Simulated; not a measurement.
Single-point calculation, with input and output: RuTe2

The run: single-point calculation of RuTe2 (Pnnm, 6 atoms in the cell). Method and program: DFT PBE, scalar-relativistic, plane waves, PAW, spin-polarised.

The structure derives from an entry of the Crystallography Open Database. It belongs to a series of runs on one base structure; here: the base's level on the hybrids' mesh.

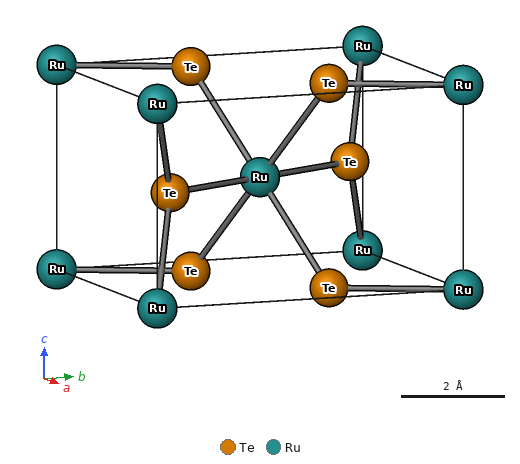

*The structure as given in the input (ball-and-stick view of the cell of the calculation, seen slightly off an axis). An atom can appear more than once, as a periodic image.*

### The input
```yaml
crystal:
  lattice:
    - [5.2773785174, -2.9e-09, 0.0]
    - [-3.5e-09, 6.4026464296, 0.0]
    - [0.0, 0.0, 4.0235739637]
  atoms:
    - { symbol: Te, position: [0.2206953155, 0.3662653062, 0.0] }
    - { symbol: Te, position: [0.7793046845, 0.6337346938, 0.0] }
    - { symbol: Te, position: [0.7206953116, 0.1337347016, 0.5] }
    - { symbol: Te, position: [0.2793046884, 0.8662652984, 0.5] }
    - { symbol: Ru, position: [0.0, 0.0, 0.0], spin: 0.05 }
    - { symbol: Ru, position: [0.5, 0.5, 0.5], spin: -0.05 }
basis:
  ecutwfc: 420
  ecutrho_ratio: 4
kpoints:
  mp_grid: { grid: [4, 2, 4] }
hamiltonian:
  xc: pbe
scf:
  occupations: { method: gaussian, width: 0.05 }
  lower_state_search: "off"
output:
  forces: true
  stress: true
  eigenvalues: true
  populations: true
  write_density: true
  write_potential: true
  elf: true
  volumetric_format: npy
magnetization:
  spin_polarized: true
checkpoint:
  read: start.run
  write: ck
  compress: false
  write_wavefunctions: false
  write_every: 100000
```

Command:
```bash
dft run input.yaml --threads 4 --pin off --max-ram 8192MiB --backend cpu --events-out ev --progress --plain --runs-dir out
```

### The program's output
```
Engine: dft, aarch64-unknown-linux-gnu
Pseudopotentials: kind: paw
Pseudopotential: Te, paw, valence charge 16, recommended cutoff 420 eV (normal), Te.paw
Pseudopotential: Ru, paw, valence charge 16, recommended cutoff 420 eV (normal), Ru.paw
Functional definition: PBE
  parameter kappa = 0.804
  parameter beta = 0.06672455060314922
  exchange = pbe_x(kappa = kappa, mu = beta*pi^2/3)
  correlation = pbe_c(beta = beta)
Crystal: 6 atoms, lattice volume = 135.953 Å³
Basis set: ecut = 420 eV, 2665 PW (Γ), exchange–correlation on 72×90×54 points (8 copies of the dense FFT grid, shifted against one another)
Bands: 58, of which v1, the nominal top of the filled ones, is band 48 counted from 1 (47 counted from 0)
Symmetry: 4 space group operations
Space group: P2/m (ITA 10), of the structure as read, at distance tolerance 5.1e-5 Å
Magnetic group: BNS 58.397 (UNI 495), of the structure as read, at distance tolerance 5.1e-5 Å
k-points: 18 of 32
Non-local potential: Te, projectors of the file, l = 0: 2, l = 1: 2, l = 2: 2, l = 3: 2
Non-local potential: Ru, projectors of the file, l = 0: 3, l = 1: 2, l = 2: 2, l = 3: 1
PAW form: soft (Blöchl's): semilocal exchange-correlation on the pseudo side does not see the compensation charge
PAW one-centre angular grid: Te, 590 points (default); XC on 64 Gauss nodes
PAW one-centre angular grid: Ru, 590 points (default); XC on 64 Gauss nodes
Initial density: read from a saved state, or passed on in memory by an earlier SCF of this step, an earlier step, the calling program or the single point that the run made first
Starting moments: Σ|m| = 0.1 μB on 2 of 6 sites; this step starts from the density that it was given
Initial wavefunctions: pseudopotential atomic-orbital guess
Functional: x = pbe(κ = 0.804, μ = 0.2195149727645171), c = pbe(β = 0.06672455060314922)
iter 1 solved again at ethr=1.01e-6 eV; its pass at ethr=3.10e-3 eV (dr2=9.65e-4 eV) is discarded
SCF iter   1: F=—  HF=-39678.994216 eV  |F-HF|=—  |Δ(HF+E_count)|=         —  Δρ=4.95e-4 (↑4.95e-4 ↓4.95e-4)  dr2=1.09e-3  dr2_m=8.70e-14  M=0.000 μB ∫|m|=0.000 μB  β_m=0.30  ethr=1.01e-6  ⟨swp⟩=3.1  Hψ=12918  notcnv=0
preconditioner: auto → Resta (q_TF=auto, 2.575 Å⁻¹)  ε∞=6.8  [insulator: Δε(μ)=0.465 eV  Ē_g=8.363 eV  σ=0.050 eV  W_gap=1.00  n_scr=38 (ndim 8)  ℏωp=20.1 eV  f_vac=0.006  D(μ)=0.00/eV (n_scr^D=0)  ε∞_Penn≈6.8]
spin=Collinear: Resta preconditioning applied to the charge; magnetization (m = ρ↑ − ρ↓) channel mixes plain (no charge-response kernel on spin).
SCF iter   2: F=—  HF=-39678.994041 eV  |F-HF|=—  |Δ(HF+E_count)|=   1.75e-4  Δρ=3.00e-4 (↑3.00e-4 ↓3.00e-4)  dr2=2.78e-4  dr2_m=9.00e-13  M=0.000 μB ∫|m|=0.000 μB  β_m=0.42  ethr=1.01e-6  ⟨swp⟩=1.6  Hψ=2146  notcnv=0
SCF iter   3: F=—  HF=-39678.993967 eV  |F-HF|=—  |Δ(HF+E_count)|=   7.39e-5  Δρ=1.38e-4 (↑1.38e-4 ↓1.38e-4)  dr2=7.44e-5  dr2_m=2.86e-13  M=0.000 μB ∫|m|=0.000 μB  β_m=0.56  ethr=2.90e-7  ⟨swp⟩=1.0  Hψ=2088  notcnv=0
SCF iter   4: F=—  HF=-39678.993947 eV  |F-HF|=—  |Δ(HF+E_count)|=   1.96e-5  Δρ=2.83e-5 (↑2.83e-5 ↓2.83e-5)  dr2=3.14e-6  dr2_m=1.33e-13  M=0.000 μB ∫|m|=0.000 μB  β_m=0.78  ethr=7.75e-8  ⟨swp⟩=2.0  Hψ=2648  notcnv=0
SCF iter   5: F=—  HF=-39678.993947 eV  |F-HF|=—  |Δ(HF+E_count)|=   4.25e-8  Δρ=6.04e-6 (↑6.03e-6 ↓6.04e-6)  dr2=1.83e-7  dr2_m=1.06e-13  M=0.000 μB ∫|m|=0.000 μB  β_m=0.89  ethr=3.27e-9  ⟨swp⟩=2.0  Hψ=3136  notcnv=0
SCF iter   6: F=-39678.993947 eV  HF=-39678.993947 eV  |F-HF|=4.01e-8  |Δ(HF+E_count)|=   3.92e-8  Δρ=2.40e-6 (↑2.40e-6 ↓2.39e-6)  dr2=5.27e-8  dr2_m=5.86e-14  M=0.000 μB ∫|m|=0.000 μB  ethr=1.04e-10  ⟨swp⟩=10.0  Hψ=13263  notcnv=0
WARN: the starting moments were not kept: the SCF closed with an absolute magnetisation of 7.7e-8 μB, where they sum to 0.1 μB in size (2 sites). That is at most 0.1 of that sum. Measured as dr2_m measures the in/out step, that magnetisation stands 4.7e-16 eV from none, at or under the dr2_threshold of 1.0e-7 eV: it is no larger than a step whose dr2_m would equal this threshold. The system may hold no moment; this SCF shows only that its start led to no more than that. This SCF took its magnetisation from a saved state (the deck's checkpoint.read, a session's seed or a resume), or from the single point or search that the run made first, and not from the starting moments. Where the run's atoms have moved since that state, how it is taken is a key of its own (checkpoint.density_extrapolation: follow_atoms, where typed, takes the whole of its magnetisation to them with its atoms, but for some exceptions; the density_extrapolation keyword of a session's seed is the same key). To be rid of a resumed run's state, run its deck in a fresh run directory. To be rid of the state of a single point that the run made first, give starting moments in the input or, where a deck that gives them still makes one, type scf.lower_state_search: off. To try another start, run it without that state.
SCF 1 converged in 6 iterations: F = -39678.993947 eV  dr2 = 5.27e-8
  greatest PAW one-centre occupation: 0.998 electrons in one spin orbital (limit 2), on the Ru atom at site 5 (counted from 0), in its partial waves of l = 0
SCF converged after 6 iterations
Magnetization: 0.0000 μB (48.0000 up, 48.0000 down)
Absolute magnetization: 0.0000 μB (∫|ρ↑−ρ↓|, with the PAW one-centre terms)
Spin contamination: 0.0000 ħ² per cell (⟨S²⟩ above its minimum at these occupations)
Per-site moments (μB) at R_I (Å): [(3.906182778030339e-9, 1.0800766870444476), (3.906182915120913e-9, 1.0800766870444476), (4.314790599462892e-10, 1.0800766657610286), (4.314792813039183e-10, 1.0800766657610288), (5.084791936247834e-10, 1.0800766870444476), (-1.7466866769187638e-9, 1.0800766657610286)]
Free energy (F): -39678.993947 eV
Harris-Foulkes:  -39678.993947 eV  (|F-HF|=4.01e-8)
Internal energy: -39678.993947 eV  (E = F + TS)
E sigma→0 (E₀):  -39678.993947 eV
Fermi energy:    14.403083 eV
--- Per-component energies (eV) ---
  E_band       = -1117.335708
  E_kinetic    = 1762.359723
  E_local      = -7717.536321  (includes V_loc(G=0)·N_el)
  E_nonlocal   = -549.527946
  E_hartree    = 4129.460399
  E_xc         = -881.570673
  E_vxc        = -899.937265  (∫ρ·V_xc dr)
  E_paw        = -25576.730106  (= ΣΔE_a)
  E_vpaw       = -1971.605672  (= ΣTr[D̂ρ^β])
  E_aug_tail   = -0.001002  (compensation charges beyond the density's cutoff)
  E_ewald      = -10845.448020
  E_smearing   = -0.000000  (= −TS)
  E_closure    = 0.000000  (closes the sum)
  Σ components = -39678.993947   (vs F -39678.993947, Δ=0.00e0)
--- Forces (eV/Å), atoms counted from 1 ---
  atom   1  Te     0.00312159     0.05683951     0.00000000
  atom   2  Te    -0.00312159    -0.05683951     0.00000000
  atom   3  Te     0.00312389    -0.05684417     0.00000000
  atom   4  Te    -0.00312389     0.05684417     0.00000000
  atom   5  Ru     0.00000000     0.00000000     0.00000000
  atom   6  Ru     0.00000000     0.00000000     0.00000000
  max |Σ_I F_I| component: 6.94e-18 eV/Å
--- Stress (GPa, compression-positive) ---
        3.988822       0.000001       0.000000
        0.000000       3.909157       0.000000
        0.000000       0.000000       4.123455
  P = ⅓ Tr σ = 4.0071 GPa (40.071 kbar)
--- Band table (eV; the first three rows and the last of 36) ---
  k-point 0 ↑: bands = ["-58.0165", "-58.0163", "-28.1504", "-28.1474", "-28.0626", "-28.0588", "-28.0405", "-28.0397", "-23.2699", "-23.2658", "-23.2050", "-23.1998", "-23.1850", "-23.1846", "-23.1804", "-23.1765", "-23.1735", "-23.1708", "-23.1593", "-23.1542", "-23.0914", "-23.0879", "-23.0870", "-23.0823", "-23.0729", "-23.0721", "-23.0695", "-23.0689", "0.2363", "2.1503", "3.2457", "3.8578", "7.6649", "8.6490", "9.1934", "10.2301", "10.4154", "10.4366", "10.9214", "11.0016", "11.7020", "12.3384", "12.4529", "12.6201", "12.6869", "12.8862", "13.4373", "13.6843", "15.1992", "15.3175", "16.7186", "17.5535", "18.0033", "18.2100", "18.4647", "18.8360", "20.0645", "20.3683"]
  k-point 1 ↑: bands = ["-58.0164", "-58.0162", "-28.1497", "-28.1477", "-28.0636", "-28.0608", "-28.0408", "-28.0403", "-23.2676", "-23.2651", "-23.2048", "-23.2010", "-23.1873", "-23.1806", "-23.1802", "-23.1771", "-23.1768", "-23.1727", "-23.1569", "-23.1534", "-23.0890", "-23.0860", "-23.0829", "-23.0804", "-23.0790", "-23.0787", "-23.0687", "-23.0683", "0.6699", "2.1644", "3.3504", "3.7685", "8.2644", "8.7354", "9.4304", "9.4960", "9.6598", "10.2395", "10.6002", "11.1518", "11.2853", "11.9917", "12.3259", "12.3626", "12.5359", "12.7106", "13.6678", "13.8028", "15.4032", "15.6580", "15.6602", "16.8071", "16.8590", "16.8903", "18.6859", "19.7839", "20.5591", "20.6557"]
  k-point 2 ↑: bands = ["-58.0163", "-58.0161", "-28.1486", "-28.1484", "-28.0638", "-28.0636", "-28.0411", "-28.0410", "-23.2647", "-23.2647", "-23.2034", "-23.2034", "-23.1847", "-23.1847", "-23.1786", "-23.1786", "-23.1761", "-23.1761", "-23.1537", "-23.1537", "-23.0859", "-23.0859", "-23.0851", "-23.0851", "-23.0773", "-23.0773", "-23.0688", "-23.0688", "1.6382", "1.6382", "3.5653", "3.5653", "8.7684", "8.7684", "9.6275", "9.6275", "9.6580", "9.6581", "10.0812", "10.0813", "11.4061", "11.4061", "12.6903", "12.6904", "12.9034", "12.9035", "12.9614", "12.9615", "15.5067", "15.5068", "15.9043", "15.9043", "16.1006", "16.1007", "18.7203", "18.7203", "22.0622", "22.0622"]
  k-point 17 ↓: bands = ["-58.0163", "-58.0161", "-28.1486", "-28.1485", "-28.0637", "-28.0636", "-28.0412", "-28.0410", "-23.2647", "-23.2647", "-23.2069", "-23.2069", "-23.1799", "-23.1799", "-23.1773", "-23.1773", "-23.1769", "-23.1769", "-23.1569", "-23.1569", "-23.0875", "-23.0875", "-23.0813", "-23.0813", "-23.0756", "-23.0756", "-23.0713", "-23.0713", "2.0837", "2.0837", "3.0395", "3.0395", "8.2209", "8.2209", "8.2485", "8.2485", "10.4570", "10.4571", "11.1590", "11.1590", "12.2002", "12.2003", "12.2204", "12.2204", "13.0044", "13.0045", "13.2961", "13.2961", "15.3380", "15.3381", "16.3051", "16.3052", "16.7924", "16.7924", "19.6220", "19.6220", "19.6540", "19.6540"]
--- Löwdin populations: 6 sites ---
  site symbol       q [e]    m [muB]
     0     Te     15.7584     0.0000
     1     Te     15.7584     0.0000
     2     Te     15.7584    -0.0000
     3     Te     15.7584    -0.0000
     4     Ru     16.2401    -0.0000
     5     Ru     16.2400    -0.0000
  spilling = 0.005065 (of n_electrons = 96.000000)
```

### File populations.tsv
```
# site	symbol	l	j	q_up	q_dn
# orbitals = lowdin
# n_electrons = 96.000000
# spilling = 0.005065
0	Te	0_5S	-	0.881434	0.881434
0	Te	1_5P	-	1.998658	1.998658
0	Te	2_4D	-	4.999126	4.999126
1	Te	0_5S	-	0.881434	0.881434
1	Te	1_5P	-	1.998658	1.998658
1	Te	2_4D	-	4.999126	4.999126
2	Te	0_5S	-	0.881434	0.881434
2	Te	1_5P	-	1.998655	1.998655
2	Te	2_4D	-	4.999126	4.999126
3	Te	0_5S	-	0.881434	0.881434
3	Te	1_5P	-	1.998655	1.998655
3	Te	2_4D	-	4.999126	4.999126
4	Ru	0_4S	-	0.986351	0.986351
4	Ru	0_5S	-	0.313313	0.313313
4	Ru	1_4P	-	2.997948	2.997948
4	Ru	2_4D	-	3.822416	3.822416
5	Ru	0_4S	-	0.986351	0.986351
5	Ru	0_5S	-	0.313312	0.313312
5	Ru	1_4P	-	2.997948	2.997948
5	Ru	2_4D	-	3.822376	3.822376
```

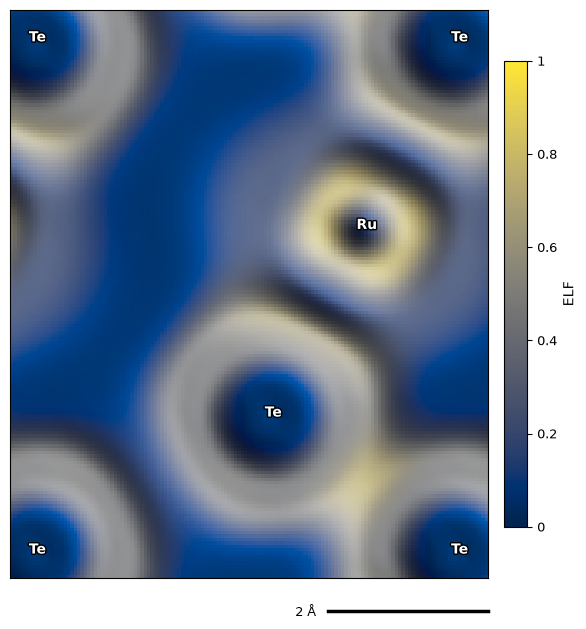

*ELF on the (001) plane of the conventional cell.*

Te–Ru (2.62 Å): the ELF is about 0.45 at the midpoint. Te–Te (2.89 Å): the ELF peaks at about 0.70 between the atoms. The strong features right at Ru lie inside the PAW spheres (semicore, d or f shells) and say nothing about bonding. In a PAW calculation such maps are meaningful between the atoms, not at the nuclei.

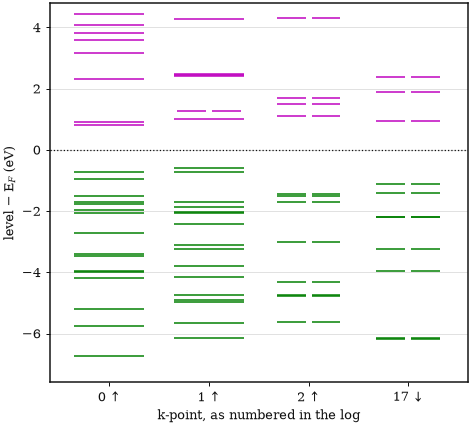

*Kohn–Sham levels near the Fermi level (dotted) at the few k-points that the log prints; levels within 0.02 eV of each other stand side by side.*

Among these points the highest filled and lowest empty levels are 1.40 eV apart; the gap on the full mesh, 0.46 eV, has an edge at a point that isn't printed.

### Key numbers

```json
{"quantity": "outcome", "value": "converged"}
{"quantity": "space group (tolerance 0.01 Å)", "value": "Pnnm (58)"}
{"quantity": "electrons treated", "value": "96"}
{"quantity": "free energy", "value": "−39678.9939 eV"}
{"quantity": "Fermi energy", "value": "14.403 eV"}
{"quantity": "gap on the k-point mesh", "value": "0.46 eV"}
{"quantity": "net moment of the cell", "value": "0.00 μB"}
{"quantity": "integrated absolute moment", "value": "0.00 μB"}
{"quantity": "pressure", "value": "4.01 GPa"}
{"quantity": "largest force (length of the vector)", "value": "0.057 eV/Å"}
{"quantity": "hardware", "value": "4 threads of Arm Neoverse V1, 24 GiB of memory available, shared host"}
{"quantity": "wall time", "value": "6.8 s (CPU time 26 s)"}
{"quantity": "peak memory", "value": "0.62 GiB"}
```

### Notes

Warnings of the run: some starting moments were not kept.
